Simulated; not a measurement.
# The (100) face of fcc Al (6-atom slab): surface electronic structure, part 3 of 3

Aim: the bands that angle-resolved photoemission would see on the (100) face of fcc Al (6-atom slab), and the vacuum level.

From the literature, measured:
- Work function, clean Al(100): 4.41 eV (quoted literature experimental value). Quoted in “Microstructure, Corrosion and Mechanical Properties of TiC Particles/Al-5Mg Composite Fillers for Tungsten Arc Welding of 5083 Aluminum Alloy”, 2019, pmc:6766326.
- Band energy, surface-state band bottom at Gamma-bar, energy below Fermi level: 2.76 eV (angle-resolved UPS (He I); sputtered and annealed clean single-crystal surface; Band bottom from a parabolic fit to the photoemission dispersion; Table II credits the experimental values to ref. 10). Quoted in “Theoretical analysis of the electronic structure of the stable and metastable c(2x2) phases of Na on Al(001): Comparison with angle-resolved ultra-violet photoemission spectra”, 1998, arxiv:cond-mat/9808012.

DFT, PBEsol, plane-wave PAW, default files, scalar-relativistic.

So far, work function, upper face (eV): step 3 (relaxing the atoms) 4.32; step 4 (layer-resolved bands, DOS and potential) 4.33.

### Step 5. A slab without images along the normal

Cutting the Coulomb interaction along the normal removes the images by another route.

Input file input.yaml:

```yaml
crystal:
  lattice:
    - [2.8635066922, 0.0, 0.0]
    - [-2.8635066922, 2.8635066922, 0.0]
    - [0.0, 0.0, 24.124025]
  atoms:
    - { symbol: Al, position: [1.0, 1.0, 0.7085210154] }
    - { symbol: Al, position: [1.0, 0.5, 0.624526187] }
    - { symbol: Al, position: [1.0, 1.0, 0.541966567] }
    - { symbol: Al, position: [1.0, 0.5, 0.458033433] }
    - { symbol: Al, position: [1.0, 1.0, 0.375473813] }
    - { symbol: Al, position: [1.0, 0.5, 0.2914789846] }
  periodic: [true, true, false]
kpoints:
  mp_grid: { grid: [18, 18, 1] }
scf:
  occupations: { method: fermi_dirac, width: 0.05 }
  n_extra_bands: 8
hamiltonian:
  xc: pbesol
  pseudopotentials: { kind: paw }
output:
  forces: true
  write_potential: true
  volumetric_format: []
  dos:
    projected: true
    de: 0.05
    e_range: [-30, 12]
    method: { smearing: { sigma: 0.15, scheme: gaussian } }
```

Started as:

```sh
$ dft run input.yaml --threads 2 --pin off --max-ram 4096MiB --backend cpu --events-out ev --progress --plain --runs-dir out
```

Numbers of over 12 decimals in the logs are rounded to 6 here.

The log of the run:

```text
Warning: crystal.periodic: the lattice vector that does not repeat stood 0.000° off the slab's normal, 24.124 Å along it as the deck builds it. The run solves the slab on a vector along the normal, 43.921 Å long, with every atom where it was (on the deck's vector they left 14.06 Å outside them, and the widest stretch free of ions among them is 2.03 Å). A fractional position that the run reports is one of the run's ce [...]
crystal.periodic: the lattice vector that does not repeat stood 0.000° off the slab's normal, 24.124 Å along it as the deck builds it. The run solves the slab on a vector along the normal, 43.921 Å long, with every atom where it was (on the deck's vector they left 14.06 Å outside them, and the widest stretch free of ions among them is 2.03 Å). A fractional position that the run reports is one of the run's cell, which [...]
[...]
Crystal: 6 atoms, lattice volume = 360.142 Å³
Basis set: ecut = 420 eV, 7063 PW (Γ), exchange–correlation on 40×60×600 points (8 copies of the dense FFT grid, shifted against one another)
Bands: 17, of which v1, the nominal top of the filled ones, is band 9 counted from 1 (8 counted from 0)
Symmetry: 16 space group operations
[...]
k-points: 55 of 324
[...]
SCF iter   1: F=—  HF=-3146.171252 eV  |F-HF|=—  |Δ(HF+E_count)|=         —  Δρ=8.24e-4  dr2=1.68e-2  ethr=1.77e-3  ⟨swp⟩=11.7  Hψ=9008  notcnv=0  defer=12
[...]
SCF iter   6: F=-3146.170544 eV  HF=-3146.170544 eV  |F-HF|=1.44e-8  |Δ(HF+E_count)|=   4.93e-8  Δρ=5.65e-7  dr2=2.29e-9  ethr=5.56e-10  ⟨swp⟩=23.1  Hψ=10145  notcnv=0
[...]
SCF 1 converged in 6 iterations: F = -3146.170544 eV  dr2 = 2.29e-9
[...]
SCF converged after 6 iterations
Free energy (F): -3146.170544 eV
[...]
Internal energy: -3146.151074 eV  (E = F + TS)
E sigma→0 (E₀):  -3146.160809 eV
Entropy (-TS):   -0.019470 eV (-3.245 meV/atom)
Fermi energy:    -4.325429 eV
[...]
--- Forces (eV/Å), atoms counted from 1 ---
  atom   1  Al    -0.00000000     0.00000000    -0.01725883
  atom   2  Al    -0.00000000     0.00000000     0.02204227
  atom   3  Al    -0.00000000     0.00000000    -0.10922636
  atom   4  Al    -0.00000000     0.00000000     0.10922636
  atom   5  Al    -0.00000000     0.00000000    -0.02204227
  atom   6  Al    -0.00000000     0.00000000     0.01725883
  max |Σ_I F_I| component: 1.36e-22 eV/Å
--- Band table (eV; the first three rows and the last of 55) ---
  k-point 0: bands = [... 5 lower, -7.9950, -6.4608, -3.6317, -1.6119, -0.4059, 0.1465, 0.6435, 1.0742, ... 4 higher]
  k-point 1: bands = [... 5 lower, -7.9412, -6.4094, -3.5809, -1.5618, -0.3554, -0.1926, 0.1898, 0.4201, ... 4 higher]
  k-point 2: bands = [... 5 lower, -7.7802, -6.2551, -3.4346, -1.7121, -1.4631, -1.0585, -0.1953, -0.0584, ... 4 higher]
  k-point 54: bands = [... 5 lower, -5.7625, -5.3967, -5.3967, -5.1285, -5.1285, -4.0753, -4.0753, -3.9423, ... 4 higher]
  the weakly bound empty levels are not read free of the cell's end (no_gap_told)
```

Elapsed: 14 s, on 2 threads of Arm Neoverse V1, shared host; peak memory 0.68 GiB.

Numbers from this step:

* Fermi energy: -4.325 eV

Maxima picked by a test of local sharpness, so broad peaks and shoulders can be missing; peaks within 0.45 eV of a curve's cut are left out. Valence peaks, by row:

| photon energy (eV) | binding energy (eV) | height (% of the maximum within 13 eV) | main shell | its share (%) |
| --- | --- | --- | --- | --- |
| 21.2 | 6.3 | 60.46 | Al 3s | 53.9 |
| 21.2 | 5.5 | 73.74 | Al 3s | 54.87 |
| 21.2 | 4.6 | 74.69 | Al 3s | 54.09 |
| 21.2 | 3.15 | 91.21 | Al 3s | 52.83 |
| 21.2 | 2.35 | 95.03 | Al 3p | 50.08 |
| 21.2 | 1.2 | 100 | Al 3p | 53.36 |
| 60 | 6.3 | 52.7 | Al 3p | 56.72 |
| 60 | 5.5 | 65.24 | Al 3p | 54.61 |
| 60 | 4.6 | 67.1 | Al 3p | 56.73 |
| 60 | 3.15 | 85.41 | Al 3p | 58.94 |
| 60 | 2.3 | 92.61 | Al 3p | 62.25 |
| 60 | 1.15 | 100 | Al 3p | 67.28 |
| 1254 | 8.7 | 49.16 | Al 3s | 82.39 |
| 1254 | 7.25 | 63.18 | Al 3s | 80.22 |
| 1254 | 6.3 | 66.13 | Al 3s | 79.44 |
| 1254 | 5.5 | 80.58 | Al 3s | 79.83 |
| 1254 | 4.65 | 81.19 | Al 3s | 79.6 |
| 1254 | 3.2 | 97.37 | Al 3s | 79.09 |
| 1254 | 2.4 | 97.64 | Al 3s | 77.11 |
| 1254 | 1.2 | 100 | Al 3s | 75.04 |
| 1487 | 8.7 | 49.77 | Al 3s | 84.52 |
| 1487 | 7.25 | 63.72 | Al 3s | 82.55 |
| 1487 | 6.3 | 66.61 | Al 3s | 81.84 |
| 1487 | 5.5 | 81.15 | Al 3s | 82.18 |
| 1487 | 4.65 | 81.74 | Al 3s | 81.98 |
| 1487 | 3.2 | 97.93 | Al 3s | 81.53 |
| 1487 | 2.4 | 97.87 | Al 3s | 79.72 |
| 1487 | 1.2 | 100 | Al 3s | 77.86 |
| 9252 | 8.75 | 52.75 | Al 3s | 96.81 |
| 9252 | 7.25 | 65.95 | Al 3s | 96.29 |
| 9252 | 6.3 | 68.49 | Al 3s | 96.12 |
| 9252 | 5.5 | 83.35 | Al 3s | 96.19 |
| 9252 | 4.65 | 83.91 | Al 3s | 96.15 |
| 9252 | 3.2 | 100 | Al 3s | 96.05 |
| 9252 | 2.4 | 97.93 | Al 3s | 95.58 |
| 9252 | 1.2 | 98.77 | Al 3s | 95.14 |

The planar mean, electrostatic potential oscillates, so the rows of the table below give means over windows of 2.05 Å about each position, cut where the curve ends. Its maxima inside the range that stand out by 2 % of the span (Å: eV): 8.1: -1.99, 10.1: -2.28, 12.0: -2.00, 14.1: -2.23, 16.1: -2.00. Its minima: 7.0: -5.91, 9.1: -6.07, 11.0: -6.04, 13.0: -6.05, 15.1: -6.07, 17.0: -5.91.

From the Fermi level. Table of planar mean, electrostatic potential by z; means over each step:

| z (Å) | planar mean, electrostatic potential (eV) |
| --- | --- |
| 1.02 | 4.33 |
| 3.07 | 4.32 |
| 5.12 | 3.32 |
| 7.17 | -4.29 |
| 9.22 | -4.63 |
| 11.28 | -4.56 |
| 13.32 | -4.63 |
| 15.37 | -4.60 |
| 17.42 | -3.39 |
| 19.47 | 4.01 |
| 21.52 | 4.32 |
| 23.57 | 4.33 |
| 25.62 | 4.33 |
| 27.67 | 4.33 |
| 29.72 | 4.33 |
| 31.77 | 4.33 |
| 33.82 | 4.33 |
| 35.87 | 4.33 |
| 37.92 | 4.33 |
| 39.97 | 4.33 |
| 42.02 | 4.33 |

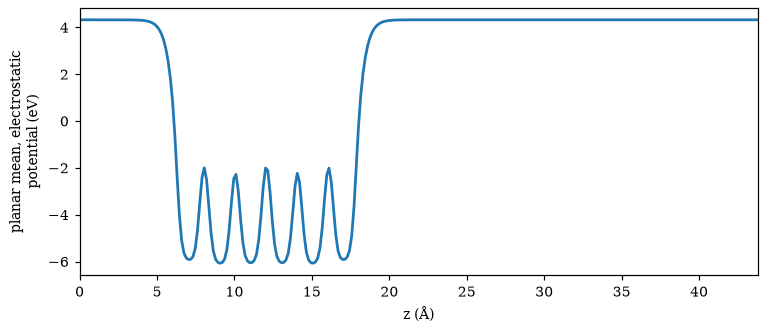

Planar mean, electrostatic potential, plotted against z.

Spectra as before, but with a recipe of its own (widths, and in some runs the light), which changes peak heights and what is resolved: Gaussian 0.45 eV, Lorentzian 0.2 eV plus 0 times the binding energy, unpolarised light, analyser at 54.7°, emission 60° from the normal, Fermi edge at 20 K; some photon energies differ too.

Side by side:

```csv
quantity,this run,base run,difference
"work function, upper face (eV)",4.3254,4.3255,-1.0e-4
"work function, lower face (eV)",4.3254,4.3255,-1.0e-4
```

The work function move by 0.00 eV at most against the base run, and the converged energy is the same to the last digits.

### Step 6. Maps in the surface zone

Analysers record intensity over the zone at fixed energy, so the same weights are taken on a square grid of wave vectors.

input.yaml: that of step 5 with these lines changed.

```diff
@@ -12,3 +12,2 @@
     - { symbol: Al, position: [1.0, 0.5, 0.2914789846] }
-  periodic: [true, true, false]
 kpoints:
@@ -25,6 +24,18 @@
   volumetric_format: []
-  dos:
-    projected: true
-    de: 0.05
-    e_range: [-30, 12]
-    method: { smearing: { sigma: 0.15, scheme: gaussian } }
+  eigenstates:
+    kpoints:
+      - [0.1231538, 0.0, 0.0]
+      - [0.1962244, -0.0730705, 0.0]
+      - [0.2692949, -0.146141, 0.0]
+      - [0.3423654, -0.2192115, 0.0]
+      - [0.4154359, -0.2922821, 0.0]
+      - [0.4885064, -0.3653526, 0.0]
+      # [... 83 more points ...]
+      - [0.0, -0.0730705, 0.0]
+      - [0.0, 0.0, 0.0]
+    e_range: [-3.0, 1.5]
+    unfold:
+      supercell_matrix: [[1, 0, 0], [0, 1, 0], [0, 0, 1]]
+      layers:
+        axis: 3
+        edges: [0.124357, 0.416067, 0.43705, 0.56295, 0.583933, 0.875643]
```

The log of the run:

```text
[...]
Crystal: 6 atoms, lattice volume = 197.809 Å³
Basis set: ecut = 420 eV, 3877 PW (Γ), exchange–correlation on 40×60×324 points (8 copies of the dense FFT grid, shifted against one another)
Bands: 17, of which v1, the nominal top of the filled ones, is band 9 counted from 1 (8 counted from 0)
Symmetry: 16 space group operations
[...]
k-points: 55 of 324
[...]
SCF iter   1: F=—  HF=-3146.171223 eV  |F-HF|=—  |Δ(HF+E_count)|=         —  Δρ=1.10e-3  dr2=1.75e-2  ethr=1.77e-3  ⟨swp⟩=9.0  Hψ=7076  notcnv=0  defer=8
[...]
SCF iter   6: F=-3146.170549 eV  HF=-3146.170549 eV  |F-HF|=2.61e-10  |Δ(HF+E_count)|=   3.60e-8  Δρ=5.30e-7  dr2=1.42e-9  ethr=4.29e-10  ⟨swp⟩=15.6  Hψ=7609  notcnv=0
[...]
SCF 1 converged in 6 iterations: F = -3146.170549 eV  dr2 = 1.42e-9
[...]
SCF converged after 6 iterations
Free energy (F): -3146.170549 eV
[...]
Internal energy: -3146.151080 eV  (E = F + TS)
E sigma→0 (E₀):  -3146.160815 eV
Entropy (-TS):   -0.019470 eV (-3.245 meV/atom)
Fermi energy:    1.838987 eV
[...]
--- Forces (eV/Å), atoms counted from 1 ---
  atom   1  Al    -0.00000000     0.00000000    -0.01726810
  atom   2  Al     0.00000000    -0.00000000     0.02207478
  atom   3  Al     0.00000000     0.00000000    -0.10924374
  atom   4  Al    -0.00000000     0.00000000     0.10924374
  atom   5  Al     0.00000000    -0.00000000    -0.02207478
  atom   6  Al     0.00000000     0.00000000     0.01726810
  max |Σ_I F_I| component: 6.94e-29 eV/Å
--- Band table (eV; the first three rows and the last of 55) ---
  k-point 0: bands = [... 5 lower, -1.8306, -0.2964, 2.5329, 4.5457, 5.8705, 6.1687, 7.2386, 7.5393, ... 4 higher]
  k-point 1: bands = [... 5 lower, -1.7768, -0.2449, 2.5837, 4.5959, 5.9102, 5.9822, 6.2158, 6.5816, ... 4 higher]
  k-point 2: bands = [... 5 lower, -1.6158, -0.0907, 2.7299, 4.4523, 4.6965, 5.1033, 6.0453, 6.1420, ... 4 higher]
  k-point 54: bands = [... 5 lower, 0.4020, 0.7677, 0.7677, 1.0359, 1.0359, 2.0891, 2.0891, 2.2221, ... 4 higher]
```

Wall time 14 s (2 threads); peak memory 0.49 GiB.

This step gave:

* Fermi energy: 1.839 eV

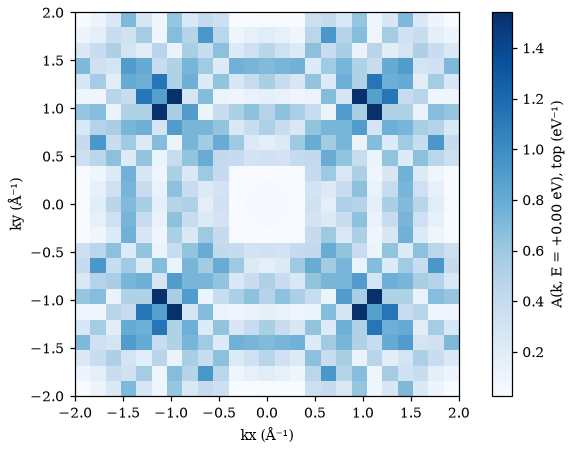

A(k, E = +0.00 eV), top over kx and ky. Zero: Fermi level; centre [0, 0, 0]; axes [1, 0, 0], [0, 1, 0].

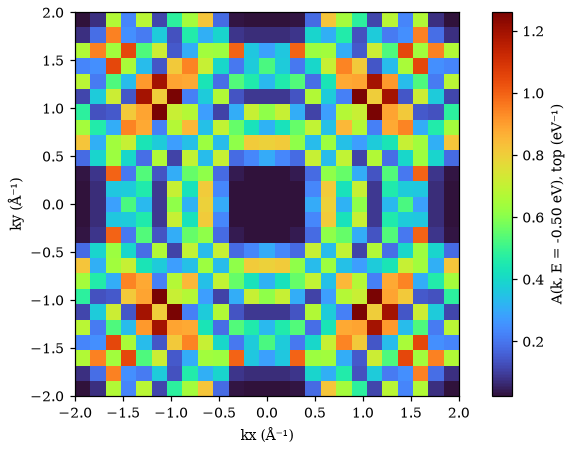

A(k, E = -0.50 eV), top over kx and ky. Zero: Fermi level; centre [0, 0, 0]; axes [1, 0, 0], [0, 1, 0].

Levels are drawn here with a half width of 0.2 eV, so heights of A(k,E) don't compare between steps with other widths.

In the map at +0.00 eV the intensity peaks 1.48 Å⁻¹ from the map's centre (the map runs past the first zone), and 44 % of the points pass 30 % of that peak; the grid step of 0.16 Å⁻¹ is coarse against sharp contours.

### Step 7. Summary of results

| Property | Result |
| --- | --- |
| work function | 4.33 eV |

**Reading.** The Fermi level of the (100) face of fcc Al (6-atom slab) lies 4.33 eV below the vacuum. No level with weight over 0.3 between −3.0 and 1.9 eV at the labelled points has over 36 % of its weight in the top region and under 6 % in the middle, the test used here for a surface state; levels near these limits can still be surface states of a thicker slab. At 21.2 eV the valence spectrum has its highest listed peaks within 10.8 eV at 1.2 eV (Al 3s), 2.4 eV (Al 3s) and 3.1 eV (Al 3s). At 1486.7 eV the valence spectrum has its highest listed peaks within 12.4 eV at 1.1 eV (Al 3s), 2.4 eV (Al 3s) and 3.1 eV (Al 3s). The shell named is the one with most of the intensity, cross sections included, not always the one with most states there. In the main run, from 1486.7 eV towards hard X-rays the Al 3s share grows by 11 points, as its cross section falls more slowly with photon energy than those of the shells it gains on. With Coulomb interaction cut along the normal, the work function stays within 0.02 eV. Against experiment, the work function is 4.33 eV here and 4.41 eV measured (quoted in “Microstructure, Corrosion and Mechanical Properties of TiC Particles/Al-5Mg Composite Fillers for Tungsten Arc Welding of 5083 Aluminum Alloy”, 2019, pmc:6766326), 0.08 eV lower in the calculation. Small or evenly spaced maxima in the DOS and spectra can be ripples of the k-mesh or the slab's few quantum-well levels. The slab's own atoms span 10.1 Å, so bulk bands appear as a few quantum-well levels, and states of the two faces can mix.

[Logs are printed without paths, hosts, clocks, repeated set-up lines and the standing remarks that a program may print on its own settings, such as how far it seeks lower states.]

[Hosts, paths, dates, database ids (printed as entryN), source tags and the programs' standing remarks are cut or masked in the printed files.]

[Maps of the electrostatic potential energy from the program leave out the sawtooth potential of an applied field or a dipole correction, so their vacuum need not be flat; work functions include it.]
